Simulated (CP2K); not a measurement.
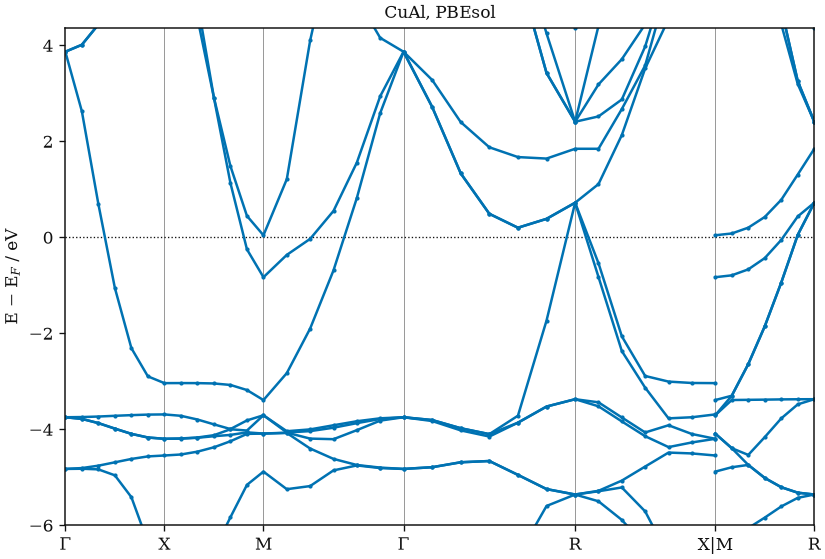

Band structure. Energies are counted from the Fermi level. The path has few k points, so lines between them are rough.

What lattice type does the k path imply?

Answer. A simple cubic lattice: the path Γ–X–M–Γ–R–X|M–R runs through the special points of its Brillouin zone.

System: CsCl-type CuAl, space group Pm-3m, 2 atoms in the cell; cubic a = 2.998 Å.

Computed with CP2K: PBEsol, POTENTIAL_UZH Cu GTH-PBE-q11, Al GTH-PBE-q3; TZVP-MOLOPT-PBE-GTH basis, no spin polarisation, no spin-orbit coupling, 9×9×9 k mesh, Fermi-Dirac smearing of 0.1 eV.

Does this material conduct, going by its bands?

Answer. A metal: bands cross the Fermi level along this path.

The potentials were made for another functional. The basis of atomic orbitals isn't converged, which shifts gaps and empty levels. The cell comes from a database of computed structures, and whether it is the stable form of this composition wasn't checked. Bands are joined in order of energy, so crossings between the computed points show as kinks or gaps.

Run time: the PBEsol band structure behind this (2 atoms in its input) took 1.8 min of wall time on one thread of Arm Neoverse V1. The command was `OMP_NUM_THREADS=1 cp2k.psmp -i alcu_bands.inp -o alcu_bands.out`. The host was shared with other jobs, which can slow a run.
